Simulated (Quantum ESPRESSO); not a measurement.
# GaP (F-43m): converging a phonon run, part 2 of 2

Which settings are enough for the phonons of GaP (F-43m)?

Quantum ESPRESSO 7.5; DFT LDA, scalar-relativistic, plane waves, PseudoDojo norm-conserving pseudopotentials.

So far. Step 32 (Zone-centre response, k mesh 16×16×16): The highest optical mode without the LO-TO term lies at 365.2 cm⁻¹, +0.0 from the run before. Step 33 (The series together: k divisions): The optical modes lie up to 16.4 cm⁻¹ from the reference run of the series, and 0.00 cm⁻¹ in the run next to it. These are the frequencies of ph.x before the sum rule. The relaxed cell has a = 5.387 Å (conventional setting).

## 35. Linear response at Γ, ecutrho 320 Ry

The density cutoff sets the real-space grid. Four times the wave cutoff is exact for the density of norm-conserving files; finer grids help exchange and correlation, core corrections and augmentation charges.

It starts from a fresh copy of the ground state of step 34.

ph.in reads:

```
phonons
&inputph
   prefix = 'x'
   outdir = './tmp'
   fildyn = 's.dyn'
   tr2_ph = 1.0d-18
   epsil = .true.
/
0.000000000000 0.000000000000 0.000000000000
```

Command:

```console
OMP_NUM_THREADS=1 mpirun -n 8 ph.x -nk 8 -in ph.in > ph.out
```

The job ended after 3.4 min (8 MPI ranks of Intel Xeon at 2.70GHz, shared host).

The run was cut off at its time limit.

## 36. Self-consistent run for the response, ecutrho 480 Ry

scf.in reads:

```
&control
   calculation = 'scf'
   prefix = 'x'
   outdir = './tmp'
   pseudo_dir = './pseudo'
   tprnfor = .true.
   tstress = .true.
/
&system
   ibrav = 2
   celldm(1) = 10.18058646
   nat = 2
   ntyp = 2
   ecutwfc = 80.0
   ecutrho = 480.0
   occupations = 'fixed'
   nbnd = 11
/
&electrons
   conv_thr = 1.0d-12
   mixing_beta = 0.7
   electron_maxstep = 100
/
ATOMIC_SPECIES
 Ga     69.7230  Ga.upf
 P      30.9738  P.upf
ATOMIC_POSITIONS crystal
 Ga     0.000000000   0.000000000   0.000000000
 P      0.250000000   0.250000000   0.250000000
K_POINTS automatic
 12 12 12 0 0 0
```

Command:

```console
OMP_NUM_THREADS=1 mpirun -n 8 pw.x -nk 8 -in scf.in > scf.out
```

Elapsed: 12 s, on 8 MPI ranks; 95 s of CPU time.

## 37. Linear response at Γ, ecutrho 480 Ry

It starts from a fresh copy of the ground state of step 36.

ph.in is that of step 35.

Command:

```console
OMP_NUM_THREADS=1 mpirun -n 8 ph.x -nk 8 -in ph.in > ph.out
```

Elapsed: 3.9 min, on 8 MPI ranks.

The run was cut off at its time limit.

## 38. Self-consistent run for the response, ecutrho 640 Ry

Edit scf.in of step 36 so:

```diff
@@ -14,3 +14,3 @@
    ecutwfc = 80.0
-   ecutrho = 480.0
+   ecutrho = 640.0
    occupations = 'fixed'
```

Command:

```console
OMP_NUM_THREADS=1 mpirun -n 8 pw.x -nk 8 -in scf.in > scf.out
```

Run time: 11 s. Hardware: 8 MPI ranks.

## 39. Linear response at Γ, ecutrho 640 Ry

It starts from a fresh copy of the ground state of step 38.

ph.in is that of step 37.

Command:

```console
OMP_NUM_THREADS=1 mpirun -n 8 ph.x -nk 8 -in ph.in > ph.out
```

It took 3.9 min on 8 MPI ranks; 31 min of CPU time.

The highest optical mode without the LO-TO term lies at 365.2 cm⁻¹.

## 40. Self-consistent run for the response, ecutrho 800 Ry

Edit scf.in of step 38 so:

```diff
@@ -14,3 +14,3 @@
    ecutwfc = 80.0
-   ecutrho = 640.0
+   ecutrho = 800.0
    occupations = 'fixed'
```

Command:

```console
OMP_NUM_THREADS=1 mpirun -n 8 pw.x -nk 8 -in scf.in > scf.out
```

The job ended after 13 s (8 MPI ranks).

## 41. Zone-centre response, ecutrho 800 Ry

It starts from a fresh copy of the ground state of step 40.

ph.in is that of step 39.

Command:

```console
OMP_NUM_THREADS=1 mpirun -n 8 ph.x -nk 8 -in ph.in > ph.out
```

The job ended after 4.4 min (8 MPI ranks).

The highest optical mode without the LO-TO term lies at 365.2 cm⁻¹, +0.0 from the run before.

## 42. Self-consistent run for the response, ecutrho 960 Ry

Edit scf.in of step 40 so:

```diff
@@ -14,3 +14,3 @@
    ecutwfc = 80.0
-   ecutrho = 800.0
+   ecutrho = 960.0
    occupations = 'fixed'
```

Command:

```console
OMP_NUM_THREADS=1 mpirun -n 8 pw.x -nk 8 -in scf.in > scf.out
```

Elapsed: 19 s, on 8 MPI ranks.

## 43. Linear response at Γ, ecutrho 960 Ry

It starts from a fresh copy of the ground state of step 42.

ph.in is that of step 41.

Command:

```console
OMP_NUM_THREADS=1 mpirun -n 8 ph.x -nk 8 -in ph.in > ph.out
```

Elapsed: 5 min, on 8 MPI ranks.

The highest optical mode without the LO-TO term lies at 365.2 cm⁻¹, +0.0 from the run before.

## 44. The series together: ecutrho/ecutwfc

No sum rule. Series, by row:

| ecutrho/ecutwfc | mode 1 (cm⁻¹) | mode 2 (cm⁻¹) | mode 3 (cm⁻¹) | mode 4 (cm⁻¹) | mode 5 (cm⁻¹) | mode 6 (cm⁻¹) | mean ε∞ | pressure (GPa) | CPU time (s) |
| --- | --- | --- | --- | --- | --- | --- | --- | --- | --- |
| 8 | -2.3 | -2.3 | -2.3 | 365.2 | 365.2 | 365.2 | 10.79 | -0.02 | 1945 |
| 10 | -1.43 | -1.43 | -1.43 | 365.2 | 365.2 | 365.2 | 10.79 | -0.02 | 2176 |
| 12 | -1.43 | -1.43 | -1.43 | 365.2 | 365.2 | 365.2 | 10.79 | -0.02 | 2522 |

Shifts of the modes along the series. Table of frequency less that of the tightest run, optical mode 1 by ecutrho/ecutwfc:

```csv
ecutrho/ecutwfc,"frequency less that of the tightest run, optical mode 1 (cm⁻¹)"
8.00,-0.01
10.00,0
12.00,0
```

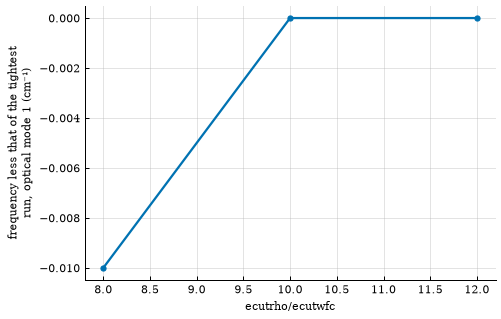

Frequency less that of the tightest run, optical mode 1, plotted against ecutrho/ecutwfc.

The optical modes lie up to 0.0 cm⁻¹ from the reference run of the series, and 0.00 cm⁻¹ in the run next to it. These are the frequencies of ph.x before the sum rule.

## 45. Self-consistent run for the response, conv_thr 0.0001 Ry

Edit scf.in of step 42 so:

```diff
@@ -14,3 +14,2 @@
    ecutwfc = 80.0
-   ecutrho = 960.0
    occupations = 'fixed'
@@ -19,3 +18,3 @@
 &electrons
-   conv_thr = 1.0d-12
+   conv_thr = 1.0d-04
    mixing_beta = 0.7
```

Command:

```console
OMP_NUM_THREADS=1 mpirun -n 8 pw.x -nk 8 -in scf.in > scf.out
```

Elapsed: 5.6 s, on 8 MPI ranks; 43 s of CPU time.

## 46. Zone-centre response, conv_thr 0.0001 Ry

A loose ground state leaves noise in the wavefunctions that the response inherits.

It starts from a fresh copy of the ground state of step 45.

ph.in is that of step 43.

Command:

```console
OMP_NUM_THREADS=1 mpirun -n 8 ph.x -nk 8 -in ph.in > ph.out
```

The job ended after 2.3 min (8 MPI ranks).

The run was cut off at its time limit.

## 47. Ground state, conv_thr 1e-06 Ry

Edit scf.in of step 45 so:

```diff
@@ -18,3 +18,3 @@
 &electrons
-   conv_thr = 1.0d-04
+   conv_thr = 1.0d-06
    mixing_beta = 0.7
```

Command:

```console
OMP_NUM_THREADS=1 mpirun -n 8 pw.x -nk 8 -in scf.in > scf.out
```

Wall time 8.7 s (8 MPI ranks); 67 s of CPU time.

## 48. Zone-centre response, conv_thr 1e-06 Ry

It starts from a fresh copy of the ground state of step 47.

ph.in is that of step 46.

Command:

```console
OMP_NUM_THREADS=1 mpirun -n 8 ph.x -nk 8 -in ph.in > ph.out
```

Run time: 2.6 min. Hardware: 8 MPI ranks.

The run was cut off at its time limit.

## 49. Self-consistent run for the response, conv_thr 1e-08 Ry

Edit scf.in of step 47 so:

```diff
@@ -18,3 +18,3 @@
 &electrons
-   conv_thr = 1.0d-06
+   conv_thr = 1.0d-08
    mixing_beta = 0.7
```

Command:

```console
OMP_NUM_THREADS=1 mpirun -n 8 pw.x -nk 8 -in scf.in > scf.out
```

Elapsed: 11 s, on 8 MPI ranks; 89 s of CPU time.

## 50. Zone-centre response, conv_thr 1e-08 Ry

It starts from a fresh copy of the ground state of step 49.

ph.in is that of step 48.

Command:

```console
OMP_NUM_THREADS=1 mpirun -n 8 ph.x -nk 8 -in ph.in > ph.out
```

Run time: 3 min. Hardware: 8 MPI ranks.

The run was cut off at its time limit.

## 51. Self-consistent run for the response, conv_thr 1e-10 Ry

Edit scf.in of step 49 so:

```diff
@@ -18,3 +18,3 @@
 &electrons
-   conv_thr = 1.0d-08
+   conv_thr = 1.0d-10
    mixing_beta = 0.7
```

Command:

```console
OMP_NUM_THREADS=1 mpirun -n 8 pw.x -nk 8 -in scf.in > scf.out
```

Wall time 9.4 s (8 MPI ranks).

## 52. Linear response at Γ, conv_thr 1e-10 Ry

It starts from a fresh copy of the ground state of step 51.

ph.in is that of step 50.

Command:

```console
OMP_NUM_THREADS=1 mpirun -n 8 ph.x -nk 8 -in ph.in > ph.out
```

Wall time 3.8 min (8 MPI ranks).

The run was cut off at its time limit.

## 53. Self-consistent run for the response, conv_thr 1e-12 Ry

Edit scf.in of step 51 so:

```diff
@@ -18,3 +18,3 @@
 &electrons
-   conv_thr = 1.0d-10
+   conv_thr = 1.0d-12
    mixing_beta = 0.7
```

Command:

```console
OMP_NUM_THREADS=1 mpirun -n 8 pw.x -nk 8 -in scf.in > scf.out
```

It took 13 s on 8 MPI ranks; 99 s of CPU time.

## 54. Linear response at Γ, conv_thr 1e-12 Ry

It starts from a fresh copy of the ground state of step 53.

ph.in is that of step 52.

Command:

```console
OMP_NUM_THREADS=1 mpirun -n 8 ph.x -nk 8 -in ph.in > ph.out
```

Elapsed: 4.7 min, on 8 MPI ranks.

The highest optical mode without the LO-TO term lies at 365.2 cm⁻¹; 25 response iterations.

## 55. Linear response at Γ, tr2_ph 1e-08

tr2_ph bounds the squared change of the induced potential; errors in the frequencies go with its root.

It starts from a fresh copy of the ground state of step 53.

Edit ph.in of step 54 so:

```diff
@@ -5,3 +5,3 @@
    fildyn = 's.dyn'
-   tr2_ph = 1.0d-18
+   tr2_ph = 1.0d-08
    epsil = .true.
```

Elapsed: 45 s, on 8 MPI ranks.

The run was cut off at its time limit.

## 56. Linear response at Γ, tr2_ph 1e-10

It starts from a fresh copy of the ground state of step 53.

Edit ph.in of step 55 so:

```diff
@@ -5,3 +5,3 @@
    fildyn = 's.dyn'
-   tr2_ph = 1.0d-08
+   tr2_ph = 1.0d-10
    epsil = .true.
```

Elapsed: 46 s, on 8 MPI ranks.

The run was cut off at its time limit.

## 57. Zone-centre response, tr2_ph 1e-12

It starts from a fresh copy of the ground state of step 53.

Edit ph.in of step 56 so:

```diff
@@ -5,3 +5,3 @@
    fildyn = 's.dyn'
-   tr2_ph = 1.0d-10
+   tr2_ph = 1.0d-12
    epsil = .true.
```

Elapsed: 48 s, on 8 MPI ranks.

The run was cut off at its time limit.

## 58. Linear response at Γ, tr2_ph 1e-14

It starts from a fresh copy of the ground state of step 53.

Edit ph.in of step 57 so:

```diff
@@ -5,3 +5,3 @@
    fildyn = 's.dyn'
-   tr2_ph = 1.0d-12
+   tr2_ph = 1.0d-14
    epsil = .true.
```

It took 51 s on 8 MPI ranks.

The run was cut off at its time limit.

## 59. Zone-centre response, tr2_ph 1e-16

It starts from a fresh copy of the ground state of step 53.

Edit ph.in of step 58 so:

```diff
@@ -5,3 +5,3 @@
    fildyn = 's.dyn'
-   tr2_ph = 1.0d-14
+   tr2_ph = 1.0d-16
    epsil = .true.
```

The job ended after 54 s (8 MPI ranks).

The run was cut off at its time limit.

## 60. Zone-centre response, tr2_ph 1e-18

It starts from a fresh copy of the ground state of step 53.

Edit ph.in of step 59 so:

```diff
@@ -5,3 +5,3 @@
    fildyn = 's.dyn'
-   tr2_ph = 1.0d-16
+   tr2_ph = 1.0d-18
    epsil = .true.
```

The job ended after 59 s (8 MPI ranks).

The run was cut off at its time limit.

## 61. Zone-centre response, tr2_ph 1e-20

It starts from a fresh copy of the ground state of step 53.

Edit ph.in of step 60 so:

```diff
@@ -5,3 +5,3 @@
    fildyn = 's.dyn'
-   tr2_ph = 1.0d-18
+   tr2_ph = 1.0d-20
    epsil = .true.
```

Elapsed: 72 s, on 8 MPI ranks.

The run was cut off at its time limit.

## 62. Results

| Item | Value |
| --- | --- |
| space group after relaxation | F-43m |
| volume per atom | 19.5 Å³ |
| gap on the k-mesh | 1.39 eV |
| highest optical zone-centre mode (no LO-TO term) | 365.2 cm⁻¹ |
| highest mode moved by the LO-TO term | 395.3 cm⁻¹ |
| mean high-frequency dielectric constant | 10.8 |
| largest Born charge in size (third of the trace) | 2.06 e |
| mean static dielectric constant | 12.6 |
| imaginary optical modes at the zone centre (no q mesh in this session) | none |
| shift between the two tightest values of ecutwfc | 0.020 cm⁻¹ |
| shift between the two tightest values of k divisions | 0 cm⁻¹ |
| shift between the two tightest values of ecutrho/ecutwfc | 0 cm⁻¹ |

In words: The step to the tightest ecutrho/ecutwfc moves no mode (acoustic ones at Γ apart) by more than 0.05 cm⁻¹, and from ecutrho/ecutwfc 8 on these modes hold within 1 cm⁻¹ of the tightest run. Over the series in ecutrho/ecutwfc the highest listed mode runs from 365.2 to 365.2 cm⁻¹. The step to the tightest k divisions moves no mode (acoustic ones at Γ apart) by more than 0.05 cm⁻¹, and from k divisions 6 on these modes hold within 1 cm⁻¹ of the tightest run. Over the series in k divisions the highest listed mode runs from 365.2 to 381.6 cm⁻¹ and the CPU time spans a factor of 17. The step to the tightest ecutwfc moves no mode (acoustic ones at Γ apart) by more than 0.05 cm⁻¹, and from ecutwfc 52 Ry on these modes hold within 1 cm⁻¹ of the tightest run. Over the series in ecutwfc the highest listed mode runs from 288.6 to 368.1 cm⁻¹ and the CPU time spans a factor of 8.6. At the LDA level the optical modes of GaP (F-43m) at the zone centre (no LO-TO term) lie at 365 cm⁻¹. Along the directions run, the highest mode that the macroscopic field moves lies at 395 cm⁻¹. Lattice motion raises the mean dielectric constant from 10.79 to 12.64. The Born charge of Ga is 2.046 e against a formal charge of +3: moving the atom carries less polarisation than a rigid ion would, as is usual in tetrahedral, largely covalent crystals. The Lyddane-Sachs-Teller relation holds: (ωLO/ωTO)² is 1.17 and ε₀/ε∞ is 1.17. These are harmonic frequencies at zero temperature: anharmonic shifts and linewidths and thermal expansion are left out.

Comparison with the measured values:

```
                                       quantity  measured  LDA PseudoDojo norm-conserving, Quantum ESPRESSO
static dielectric constant (mean of the tensor)    11.147                                   12.64 (+13.4 %)
                 Raman mode, TO at Gamma (cm⁻¹)     367.3                                      365 (-0.6 %)
              infrared mode, TO at Gamma (cm⁻¹)     366.3                                      365 (-0.3 %)
```

Measured values from arxiv:2105.06662 (2021).

Verdict: The static dielectric constant is off by +13.4 %: fair agreement. The Raman mode is off by -0.6 %: good agreement. The infrared mode is off by -0.3 %: good agreement. The grades are ours: good and fair within 10 and 25 % for the static dielectric constant, 3 and 7 % for the Raman mode and 3 and 7 % for the infrared mode. Zero-point motion and thermal expansion (measured at up to 300 K) are not in the computed static dielectric constant, Raman mode and infrared mode.

[Host names and launcher messages were left out of these logs when they were recorded.]

[Logs are printed without paths, hosts, clocks, repeated set-up lines and the standing remarks that a program may print on its own settings, such as how far it seeks lower states.]

[Hosts, paths, dates, database ids (printed as entryN), source tags and the programs' standing remarks are cut or masked in the printed files.]
